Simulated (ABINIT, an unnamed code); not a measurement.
AlH3 (R-3c), treated twice.

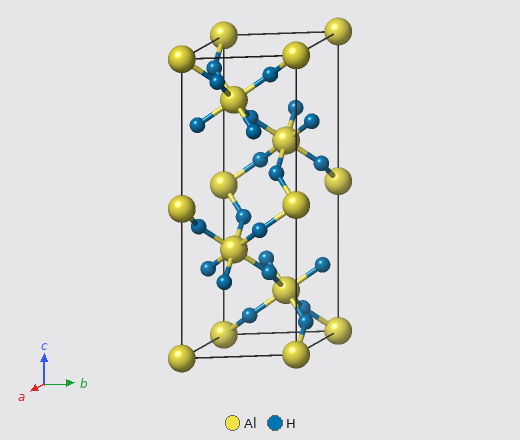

The structure (aluminium yellow, hydrogen blue). Bonds to atoms that aren't drawn are left out. Some periodic images of atoms are drawn too.

The structure is trigonal, space group R-3c (No. 167). The conventional cell has a = 4.449 Å, b = 4.449 Å, c = 11.804 Å, α = 90.00°, β = 90.00°, γ = 120.00°. Nearest to Al lie 6 H at 1.72 Å. Nearest to H lie 2 Al at 1.72 Å. Farther neighbours are not listed.

```xyz
8
Lattice="2.2247 1.2844 3.9346 -2.2247 1.2844 3.9346 0.0000 -2.5688 3.9346" Properties=species:S:1:pos:R:3 pbc="T T T"
Al    0.0000    0.0000    0.0000
Al    0.0000    0.0000    5.9019
H     0.5695    1.2844    6.8855
H    -1.3971   -0.1490    6.8855
H     0.8276   -1.1354    6.8855
H    -0.5695   -1.2844    4.9182
H     1.3971    0.1490    4.9182
H    -0.8276    1.1354    4.9182
```

The cell and positions come from the Crystallography Open Database and are kept as given unless a step says otherwise.

The first (ABINIT, G0W0 on LDA, norm-conserving files, 4×4×4 mesh, 68 bands, screening to 114.3 eV, Godby-Needs plasmon pole) moved the gap on the mesh from 1.95 eV to 3.70 eV.

What gap does the second give (unnamed code, G0W0 on LDA, norm-conserving files, 4×4×4 mesh, 68 bands, screening to 114.29 eV, Godby-Needs plasmon pole)?

3.72 eV, that is +0.02 eV from the first. The unnamed code solves the quasiparticle equation, where the first program linearises it; linearised, the unnamed code gives 3.730 eV. The starting gaps are 1.946 eV and 1.945 eV, so the corrections differ by +0.017 eV. No run here separates the causes.

In the G0W0 run levels were corrected at 2 k points alone, so a gap called «on the mesh» is the least over those, and an edge elsewhere would be missed.

Measured cost of this study's runs, whether or not they are used above (LDA, AlH3, 8 atoms), on shared hosts:

| program | run | k-mesh | cutoff | bands | empty bands | screening cutoff | frequencies | hardware | wall time |
| --- | --- | --- | --- | --- | --- | --- | --- | --- | --- |
| unnamed code | G0W0 | 4×4×4 | 843.5 eV | – | 62 | 114.3 eV | plasmon pole | 4 threads of Intel Xeon Platinum 8259CL at 2.50GHz (Skylake/Cascade Lake) | 5.8 s |

Each time is that of one step. Some steps read the files of earlier runs, which need not all be listed here.

[Paths, hosts, dates, memory and timing lines, banners, echoed tables and standing remarks are left out of the program output.]

[Logs are printed without paths, hosts, clocks, repeated set-up lines and the standing remarks that a program may print on its own settings, such as how far it seeks lower states.]

[Runs of the session that timed out or met a known fault of the program may be left out.]

[Hosts, paths, dates, database ids (printed as entryN), source tags and the programs' standing remarks are cut or masked in the printed files.]

[G0W0 gaps are taken among the corrected bands and points alone; a level outside them can change the order at an edge.]

[Where the unnamed code stands beside ABINIT at settings called matched, ABINIT's density can come from a denser mesh and the files from another edition; pairs whose starting gaps differed by over 0.03 eV were left out, so agreement reads better than it is.]
